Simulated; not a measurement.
# Charge state −1 of F_i (void) in Si3N4 (P6_3/m)

How does the lattice of Si3N4 (P6_3/m) respond to F_i (void) at charge −1, and which states lie at the filling edge? The model is a cell of 126 host atoms with 1 F put in.

Main program and level: unnamed code; plane-wave PAW DFT, PBEsol; relaxation and single points of a defect supercell at fixed charge in a uniform background.

## 1. The structure

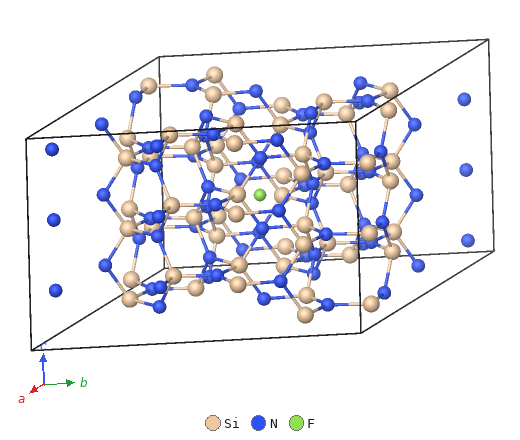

Start, viewed slightly off an axis; silicon light orange, nitrogen blue, fluorine green. Bonds to atoms that aren't drawn are left out.

The cell holds 127 atoms: 54 Si, 72 N and 1 F. Cell: a = 13.206 Å, b = 13.206 Å, c = 8.731 Å, α = 90.0°, β = 90.0°, γ = 120.0°. It derives from Si3N4 (space group P6_3/m). Nearest the centre at fractional (0.000, 1.000, 0.667): F127 at 0.00 Å, N117 at 2.52 Å, N121 at 2.52 Å, N112 at 2.52 Å, N76 at 2.52 Å, N69 at 2.52 Å, N84 at 2.52 Å, Si102 at 2.79 Å. The cell carries charge −1.

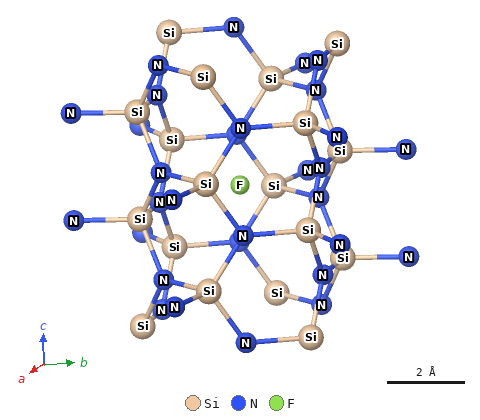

The atoms within 5 Å of the centre.

Screening for the image-charge correction: ε∞ = (4.29, 4.29, 4.37), ε0 = (8.29, 8.29, 8.25), from a response run on this crystal (DFPT, PBEsol) at that run's own cell.

The cell's shortest repeat is 8.7 Å.

## 2. Relaxing the atoms, PBEsol

Each atom starts 0.05 Å or so off its site in a random direction: a symmetric start keeps its symmetry, and would miss off-centre moves and Jahn–Teller distortions. Forces are taken at one point at (¼, ¼, ¼). The cell holds 1 electron more than the neutral one, with a uniform background that keeps it neutral on the whole.

qm1.relax/input.yaml reads:

```yaml
crystal:
  lattice:
    - [11.43668588, 6.60297367, 0.0]
    - [-11.43668588, 6.60297367, 0.0]
    - [0.0, 0.0, 2.91025578]
  atoms:
    - { symbol: Si, position: [0.01950046, 0.80655545, 0.75] }
    - { symbol: Si, position: [0.3528338, 0.47322211, 0.75] }
    - { symbol: Si, position: [0.68616713, 0.13988878, 0.75] }
    - { symbol: Si, position: [0.21294502, 0.01950046, 0.25] }
    - { symbol: Si, position: [0.54627835, 0.68616713, 0.25] }
    - { symbol: Si, position: [0.87961168, 0.3528338, 0.25] }
    - { symbol: Si, position: [0.13988878, 0.45372165, 0.25] }
    - { symbol: Si, position: [0.47322211, 0.12038832, 0.25] }
    - { symbol: Si, position: [0.80655545, 0.78705498, 0.25] }
    - { symbol: Si, position: [0.19344455, 0.21294502, 0.75] }
    - { symbol: Si, position: [0.52677789, 0.87961168, 0.75] }
    - { symbol: Si, position: [0.86011122, 0.54627835, 0.75] }
    - { symbol: Si, position: [0.12038832, 0.6471662, 0.75] }
    - { symbol: Si, position: [0.45372165, 0.31383287, 0.75] }
    - { symbol: Si, position: [0.78705498, 0.98049954, 0.75] }
    - { symbol: Si, position: [0.31383287, 0.86011122, 0.25] }
    - { symbol: Si, position: [0.6471662, 0.52677789, 0.25] }
    - { symbol: Si, position: [0.98049954, 0.19344455, 0.25] }
    - { symbol: "N", position: [0.0, 0.66666667, 0.75] }
    - { symbol: "N", position: [0.33333333, 0.33333333, 0.75] }
    - { symbol: "N", position: [0.66666667, 0.0, 0.75] }
    - { symbol: "N", position: [0.0, 0.33333333, 0.25] }
    - { symbol: "N", position: [0.33333333, 0.0, 0.25] }
    - { symbol: "N", position: [0.66666667, 0.66666667, 0.25] }
    - { symbol: "N", position: [0.21345843, 0.45653274, 0.75] }
    - { symbol: "N", position: [0.54679176, 0.12319941, 0.75] }
    - { symbol: "N", position: [0.8801251, 0.78986608, 0.75] }
    - { symbol: "N", position: [0.09025902, 0.8801251, 0.25] }
    - { symbol: "N", position: [0.42359235, 0.54679176, 0.25] }
    - { symbol: "N", position: [0.75692569, 0.21345843, 0.25] }
    - { symbol: "N", position: [0.12319941, 0.57640765, 0.25] }
    - { symbol: "N", position: [0.45653274, 0.24307431, 0.25] }
    - { symbol: "N", position: [0.78986608, 0.90974098, 0.25] }
    - { symbol: "N", position: [0.21013392, 0.09025902, 0.75] }
    - { symbol: "N", position: [0.54346726, 0.75692569, 0.75] }
    - { symbol: "N", position: [0.87680059, 0.42359235, 0.75] }
    - { symbol: "N", position: [0.1198749, 0.21013392, 0.25] }
    - { symbol: "N", position: [0.45320824, 0.87680059, 0.25] }
    - { symbol: "N", position: [0.78654157, 0.54346726, 0.25] }
    - { symbol: "N", position: [0.24307431, 0.78654157, 0.75] }
    - { symbol: "N", position: [0.57640765, 0.45320824, 0.75] }
    - { symbol: "N", position: [0.90974098, 0.1198749, 0.75] }
  supercell: [1, 1, 3]
  defects: [{ interstitial: { symbol: F, position: [0.0, 1.0, 0.666667] } }]
total_charge: -1
basis:
  ecutwfc: 420
  xc_grid: 2
hamiltonian:
  xc: pbesol
  pseudopotentials: { kind: paw, paw: { folder: soft_1 }, xc_functional: pbe }
kpoints:
  mp_grid: { grid: [1, 1, 1], shift: [0.25, 0.25, 0.25] }
scf:
  occupations: { method: fixed }
  max_iter: 80
output:
  forces: true
  charged_corrections: { epsilon: [4.29, 4.29, 4.37], static_epsilon: [8.29, 8.29, 8.25] }
relax:
  f_tol: 0.02
  max_steps: 80
  random_displacement: { amplitude: 0.05, seed: 8966 }
checkpoint:
  write: "../qm1.relax.run"
  compress: false
  write_wavefunctions: true
  write_every: 100000
```

Command:

```sh
$ dft run input.yaml --threads 4 --pin off --max-ram 15073MiB --backend cpu --events-out ev --progress --plain --runs-dir out
```

Numbers of over 12 decimals in the logs are rounded to 6 here.

Output:

```text
[... repeated set-up lines and file paths are left out, and long positions are rounded to six places ...]
Engine: dft, aarch64-unknown-linux-gnu
Pseudopotentials: kind: paw
Pseudopotential: Si, paw, valence charge 4, recommended cutoff 420 eV (normal), soft_1/Si.paw
Pseudopotential: N, paw, valence charge 5, recommended cutoff 420 eV (normal), soft_1/N.paw
Pseudopotential: F, paw, valence charge 7, recommended cutoff 420 eV (normal), soft_1/F.paw
Functional definition: PBEsol
  exchange = pbesol_x
  correlation = pbesol_c
Crystal: 127 atoms, lattice volume = 1318.628 Å³
Basis set: ecut = 420 eV, 25805 PW (Γ), exchange–correlation on 180×180×120 points (8 copies of the dense FFT grid, shifted against one another)
Bands: 419, of which v1, the nominal top of the filled ones, is band 292 counted from 1 (291 counted from 0)
Symmetry: 1 space group operations
k-points: 1
Non-local potential: Si, projectors of the file, l = 0: 2, l = 1: 2, l = 2: 1
Non-local potential: N, projectors of the file, l = 0: 2, l = 1: 2, l = 2: 1
Non-local potential: F, projectors of the file, l = 0: 2, l = 1: 2, l = 2: 1
PAW form: soft (Blöchl's): semilocal exchange-correlation on the pseudo side does not see the compensation charge
PAW frozen core: Si, regenerated for the run's functional, and the local potential with it (the file was generated under x = pbe(κ = 0.804, μ = 0.219515), c = pbe(β = 0.066725))
PAW frozen core: N, regenerated for the run's functional, and the local potential with it (the file was generated under x = pbe(κ = 0.804, μ = 0.219515), c = pbe(β = 0.066725))
PAW frozen core: F, regenerated for the run's functional, and the local potential with it (the file was generated under x = pbe(κ = 0.804, μ = 0.219515), c = pbe(β = 0.066725))
PAW one-centre angular grid: Si, 110 points (default); XC on 64 Gauss nodes
PAW one-centre angular grid: N, 110 points (default); XC on 64 Gauss nodes
PAW one-centre angular grid: F, 110 points (default); XC on 64 Gauss nodes
Initial density: superposition of atomic densities (chi_scale 0.1, normalization cell), built separately for each of the 2 bonded fragments (scf.initial_density.interfragment_charge_transfer: auto; true builds it for the cell as a whole; [...]
Initial wavefunctions: pseudopotential atomic-orbital guess
Functional: x = pbesol(κ = 0.804, μ = 0.123457), c = pbesol(β = 0.046)
SCF iter   1: F=—  HF=-61843.108103 eV  |F-HF|=—  |Δ(HF+E_count)|=         —  Δρ=1.47e-1  dr2=3.00e2  ethr=3.10e-3  ⟨swp⟩=7.0  Hψ=1669  notcnv=0  defer=122
preconditioner: auto → Resta (q_TF=auto, 2.382 Å⁻¹)  ε∞=3.6  [insulator: Δε(μ)=6.324 eV  Ē_g=15.382 eV  n_scr=282 (ndim 8)  ℏωp=24.7 eV  f_vac=0.009  ε∞_Penn≈3.6]
SCF iter   2: F=—  HF=-61752.300938 eV  |F-HF|=—  |Δ(HF+E_count)|=    9.08e1  Δρ=4.86e-2  dr2=1.79e1  ethr=3.10e-3  ⟨swp⟩=4.0  Hψ=950  notcnv=0  defer=123
SCF iter   3: F=—  HF=-61748.926007 eV  |F-HF|=—  |Δ(HF+E_count)|=    3.37e0  Δρ=2.36e-2  dr2=4.09e0  ethr=3.07e-3  ⟨swp⟩=2.0  Hψ=431  notcnv=0  defer=123
SCF iter   4: F=—  HF=-61748.353253 eV  |F-HF|=—  |Δ(HF+E_count)|=   5.73e-1  Δρ=5.31e-3  dr2=2.68e-1  ethr=7.01e-4  ⟨swp⟩=2.0  Hψ=587  notcnv=0  defer=124
SCF iter   5: F=—  HF=-61748.320032 eV  |F-HF|=—  |Δ(HF+E_count)|=   3.32e-2  Δρ=1.84e-3  dr2=4.08e-2  ethr=4.58e-5  ⟨swp⟩=3.0  Hψ=724  notcnv=0  defer=125
SCF iter   6: F=—  HF=-61748.338820 eV  |F-HF|=—  |Δ(HF+E_count)|=   1.88e-2  Δρ=6.56e-4  dr2=6.65e-3  ethr=6.99e-6  ⟨swp⟩=3.0  Hψ=593  notcnv=0  defer=125
SCF iter   7: F=—  HF=-61748.340704 eV  |F-HF|=—  |Δ(HF+E_count)|=   1.88e-3  Δρ=2.39e-4  dr2=1.01e-3  ethr=1.14e-6  ⟨swp⟩=2.0  Hψ=719  notcnv=0  defer=125
SCF iter   8: F=—  HF=-61748.341577 eV  |F-HF|=—  |Δ(HF+E_count)|=   8.73e-4  Δρ=6.99e-5  dr2=1.15e-4  ethr=1.73e-7  ⟨swp⟩=2.0  Hψ=530  notcnv=0  defer=125
SCF iter   9: F=—  HF=-61748.341843 eV  |F-HF|=—  |Δ(HF+E_count)|=   2.65e-4  Δρ=3.01e-5  dr2=1.26e-5  ethr=1.98e-8  ⟨swp⟩=2.0  Hψ=588  notcnv=0  defer=125
SCF iter  10: F=-61748.341850 eV  HF=-61748.341851 eV  |F-HF|=8.77e-7  |Δ(HF+E_count)|=   7.80e-6  Δρ=1.44e-5  dr2=2.70e-6  ethr=1.71e-9  ⟨swp⟩=4.0  Hψ=1230  notcnv=0
SCF 1 converged in 10 iterations: F = -61748.341850 eV  dr2 = 2.70e-6
  greatest PAW one-centre occupation: 0.929 electrons in one spin orbital (limit 2), on the F atom at site 126 (counted from 0), in its partial waves of l = 0
relax step   1: F+E_penalty+E_count = -61748.34184981 eV  Δ(F+E_penalty+E_count) = +0.000e0 eV  max|allowed force component| = 3.033e0 eV/Å  Δτ_max = 0.0000 Å  (10 SCF iters, dr2 threshold 1.00e-5 eV, accepted)
[... the SCF cycles and remarks between the steps are left out from here to the last step ...]
relax step   2: F+E_penalty+E_count = -61752.05377839 eV  Δ(F+E_penalty+E_count) = -3.712e0 eV  max|allowed force component| = 1.930e0 eV/Å  Δτ_max = 0.1052 Å  (6 SCF iters, dr2 threshold 1.00e-4 eV, accepted)
relax step   3: F+E_penalty+E_count = -61753.79671422 eV  Δ(F+E_penalty+E_count) = -1.743e0 eV  max|allowed force component| = 3.949e-1 eV/Å  Δτ_max = 0.1100 Å  (6 SCF iters, dr2 threshold 1.00e-4 eV, accepted)
relax step   4: F+E_penalty+E_count = -61753.89504508 eV  Δ(F+E_penalty+E_count) = -9.833e-2 eV  max|allowed force component| = 1.658e-1 eV/Å  Δτ_max = 0.2000 Å  (6 SCF iters, dr2 threshold 9.75e-6 eV, accepted)
relax step   5: F+E_penalty+E_count = -61753.91859381 eV  Δ(F+E_penalty+E_count) = -2.355e-2 eV  max|allowed force component| = 4.474e-2 eV/Å  Δτ_max = 0.2000 Å  (7 SCF iters, dr2 threshold 1.72e-6 eV, accepted)
relax step   6: F+E_penalty+E_count = -61753.92417648 eV  Δ(F+E_penalty+E_count) = -5.583e-3 eV  max|allowed force component| = 1.126e-2 eV/Å  Δτ_max = 0.1112 Å  (8 SCF iters, accepted)
relax step   7: F+E_penalty+E_count = -61753.92407927 eV  Δ(F+E_penalty+E_count) = +9.722e-5 eV  max|allowed force component| = 2.521e-2 eV/Å  Δτ_max = 0.0429 Å  (7 SCF iters, rejected (line search))
SCF iter   1: F=—  HF=-61753.926310 eV  |F-HF|=—  |Δ(HF+E_count)|=         —  Δρ=6.17e-4  dr2=2.82e-3  ethr=5.23e-6  ⟨swp⟩=4.0  Hψ=802  notcnv=0  defer=125
SCF iter   2: F=—  HF=-61753.925329 eV  |F-HF|=—  |Δ(HF+E_count)|=   9.82e-4  Δρ=2.74e-4  dr2=5.58e-4  ethr=4.83e-7  ⟨swp⟩=2.0  Hψ=719  notcnv=0  defer=123
SCF iter   3: F=—  HF=-61753.925107 eV  |F-HF|=—  |Δ(HF+E_count)|=   2.22e-4  Δρ=4.84e-5  dr2=1.26e-5  ethr=9.56e-8  ⟨swp⟩=3.0  Hψ=589  notcnv=0  defer=123
SCF iter   4: F=—  HF=-61753.924341 eV  |F-HF|=—  |Δ(HF+E_count)|=   7.66e-4  Δρ=2.49e-5  dr2=4.40e-6  ethr=2.16e-9  ⟨swp⟩=3.0  Hψ=880  notcnv=0  defer=123
SCF iter   5: F=—  HF=-61753.924340 eV  |F-HF|=—  |Δ(HF+E_count)|=   7.95e-7  Δρ=9.81e-6  dr2=7.56e-7  ethr=7.54e-10  ⟨swp⟩=2.0  Hψ=588  notcnv=0  defer=123
SCF iter   6: F=-61753.924340 eV  HF=-61753.924340 eV  |F-HF|=2.00e-8  |Δ(HF+E_count)|=   1.50e-7  Δρ=2.34e-6  dr2=5.13e-8  ethr=1.71e-11  ⟨swp⟩=3.0  Hψ=1407  notcnv=0
SCF 8 converged in 6 iterations: F = -61753.924340 eV  dr2 = 5.13e-8
relax step   8: F+E_penalty+E_count = -61753.92433992 eV  Δ(F+E_penalty+E_count) = -1.634e-4 eV  max|allowed force component| = 6.424e-3 eV/Å  Δτ_max = 0.0212 Å  (6 SCF iters, accepted)
NSCF: frozen V_eff on 1 k-points
the band table was solved once a step of the walk had ended and its energy, with any forces and stress, was formed, with the checks that follow a solve (2162 applications of the Hamiltonian). They found nothing against the state; [...]
SCF converged after 6 iterations
Free energy (F): -61753.924340 eV
Harris-Foulkes:  -61753.924340 eV  (|F-HF|=2.00e-8)
Internal energy: -61753.924340 eV  (E = F + TS)
E sigma→0 (E₀):  -61753.924340 eV
Fermi energy:    8.080385 eV
--- Per-component energies (eV) ---
  E_band       = 524.838436
  E_kinetic    = 12161.966436
  E_local      = -18517.505217  (includes V_loc(G=0)·N_el)
  E_nonlocal   = 3760.042721
  E_hartree    = 6516.749840
  E_xc         = -7459.469006
  E_vxc        = -8242.256027  (∫ρ·V_xc dr)
  E_paw        = -35993.440694  (= ΣΔE_a)
  E_vpaw       = -1670.969238  (= ΣTr[D̂ρ^β])
  E_aug_tail   = 0.065234  (compensation charges beyond the density's cutoff)
  E_ewald      = -22226.103489
  E_core_change = 3.769835  (= ΣΔE_core)
  E_smearing   = -0.000000  (= −TS)
  E_closure    = -0.000000  (closes the sum)
  E_deformation_potential = -16.346420  (in the stress; not in F)
  Σ components = -61753.924340   (vs F -61753.924340, Δ=0.00e0)
--- Forces (eV/Å), atoms counted from 1 ---
  atom   1  Si     0.00070549    -0.00251886    -0.00453402
  atom   2  Si    -0.00105448     0.00052982     0.00047120
  [... 66 atoms left out ...]
  atom  69  N      0.00005152    -0.00028597    -0.00509832
  [... 6 atoms left out ...]
  atom  76  N     -0.00157883    -0.00317242    -0.00542009
  [... 7 atoms left out ...]
  atom  84  N      0.00118251     0.00154713    -0.00537790
  [... 3 atoms left out ...]
  atom  88  Si    -0.00096869    -0.00435694     0.00240171
  [... 4 atoms left out ...]
  atom  93  Si    -0.00183702     0.00207753     0.00062334
  [... 8 atoms left out ...]
  atom 102  Si     0.00304749     0.00040959     0.00161150
  [... 9 atoms left out ...]
  atom 112  N      0.00299045     0.00138180    -0.00016443
  [... 4 atoms left out ...]
  atom 117  N     -0.00108425    -0.00347047     0.00121397
  [... 3 atoms left out ...]
  atom 121  N     -0.00242363     0.00195761    -0.00053997
  [... 5 atoms left out ...]
  atom 127  F      0.00098716     0.00216259    -0.00630615
  max |Σ_I F_I| component: 1.13e-4 eV/Å
--- Charged-cell corrections in eV (Makov–Payne, q = -1.000 e, ε = [8.290, 8.290, 8.250]) ---
  F (periodic)     = -61753.924340  (uncorrected; the corrections below are reported, never added to it)
  E_corr1          = +0.218289  (monopole, q²α_M/2ε̄L, of the cell on which ε is isotropic)
  F Makov-Payne    = -61753.706050  (F + E_corr1; no measured alignment; for a localised charge, not one spread in a band: unchecked)
  no potential alignment in this run, which stands beside a crystal: run the host's input off dft write-host-input, and read the two finished runs by dft place-levels (neither reads a slab, a wire or a sheet, whose cell leaves a vacuum)
--- Band table (eV) ---
  k-point 0: bands = ["-11.1880", "-9.7928", "-9.6387", "-9.6011", [... 411 left out ...] "17.2134", "17.2342", "17.2452", "17.2592"]
--- Relaxed structure (8 steps of the walk, 7 accepted, 0 SCFs on fresh bases) ---
  F+E_penalty+E_count = -61753.92433992 eV   max|allowed force component| = 6.424e-3 eV/Å
  atoms:
    - { symbol: Si, position: [0.019784, 0.806786, 0.250959] }
    - { symbol: Si, position: [0.352735, 0.472700, 0.250522] }
    [... 66 atoms left out ...]
    - { symbol: N, position: [0.871859, 0.775845, 0.583760] }
    [... 6 atoms left out ...]
    - { symbol: N, position: [0.224177, 0.095816, 0.583758] }
    [... 7 atoms left out ...]
    - { symbol: N, position: [0.904207, 0.128105, 0.583760] }
    [... 3 atoms left out ...]
    - { symbol: Si, position: [0.214038, 0.019625, 0.749865] }
    [... 4 atoms left out ...]
    - { symbol: Si, position: [0.805798, 0.785970, 0.749867] }
    [... 8 atoms left out ...]
    - { symbol: Si, position: [0.980384, 0.194184, 0.749868] }
    [... 9 atoms left out ...]
    - { symbol: N, position: [0.092439, 0.879633, 0.751533] }
    [... 4 atoms left out ...]
    - { symbol: N, position: [0.787395, 0.907559, 0.751518] }
    [... 3 atoms left out ...]
    - { symbol: N, position: [0.120372, 0.212582, 0.751527] }
    [... 5 atoms left out ...]
    - { symbol: F, position: [8.057273060056041e-5, -0.000143, 0.584400] }
```

It took 4.3 min on 4 threads of Arm Neoverse V1, shared host; peak memory 3.1 GiB.

Relaxation path:

| step | energy less that of the first step (eV) | largest force component (eV/Å) |
| --- | --- | --- |
| 1 | 0.0000 | 3.0330 |
| 2 | -3.7119 | 1.9305 |
| 3 | -5.4549 | 0.3949 |
| 4 | -5.5532 | 0.1658 |
| 5 | -5.5767 | 0.0447 |
| 6 | -5.5823 | 0.0113 |
| 7 | -5.5822 | 0.0252 |
| 8 | -5.5825 | 0.0064 |

Relaxation step 7 was tried and not accepted.

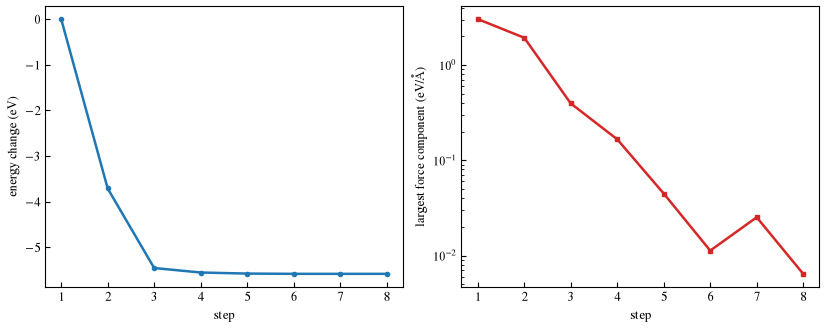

Energy and largest force along the relaxation.

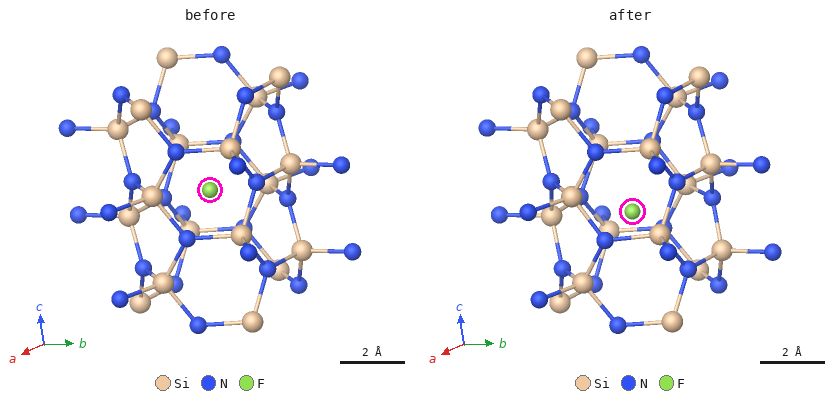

Before and after: the atoms that start within 5 Å of the centre. F127, which moves most, is ringed if it is among them.

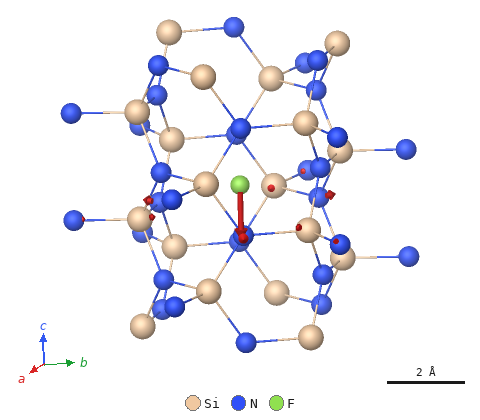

Displacements in the relaxation from the typed sites near the centre, exaggerated, the mean shift taken out; the longest in the cell stands for 0.72 Å.

The atoms that moved most (Å, from the sites as typed, ahead of the random displacement, the mean shift of all atoms taken out):

| atom | dx | dy | dz | length |
| --- | --- | --- | --- | --- |
| F127 | 0.001 | 0.000 | -0.716 | 0.716 |
| N76 | 0.095 | 0.129 | 0.006 | 0.161 |
| N69 | 0.064 | -0.147 | 0.006 | 0.161 |
| N84 | -0.159 | 0.018 | 0.006 | 0.160 |
| Si43 | -0.084 | 0.028 | 0.006 | 0.089 |
| Si52 | 0.018 | -0.087 | 0.006 | 0.089 |
| Si57 | 0.066 | 0.059 | 0.006 | 0.089 |
| N61 | -0.034 | 0.028 | 0.006 | 0.045 |

The largest force component ends at 0.0064 eV/Å, within the tolerance of 0.02 eV/Å. The energy fell by 5.58 eV, counted from the randomly displaced start.

Neighbours of F127 at the end:

| atom | distance (Å) |
| --- | --- |
| N69 | 2.571 |
| N76 | 2.572 |
| N84 | 2.572 |
| Si43 | 2.603 |
| Si52 | 2.605 |
| Si57 | 2.606 |
| N112 | 2.841 |
| N117 | 2.843 |
| N121 | 2.843 |
| N70 | 2.847 |
| N75 | 2.848 |
| N79 | 2.848 |

[end of part 1 of 2]

[Logs are printed without paths, hosts, clocks, repeated set-up lines and the standing remarks that a program may print on its own settings, such as how far it seeks lower states.]

[Hosts, paths, dates, database ids (printed as entryN), source tags and the programs' standing remarks are cut or masked in the printed files.]

[A defect's name tells the site on which it was built; relaxed atoms can leave that site.]

[For some hosts the program warned that the k-mesh of the response run may be too coarse for force constants and the static dielectric constant; such warnings are not shown here.]
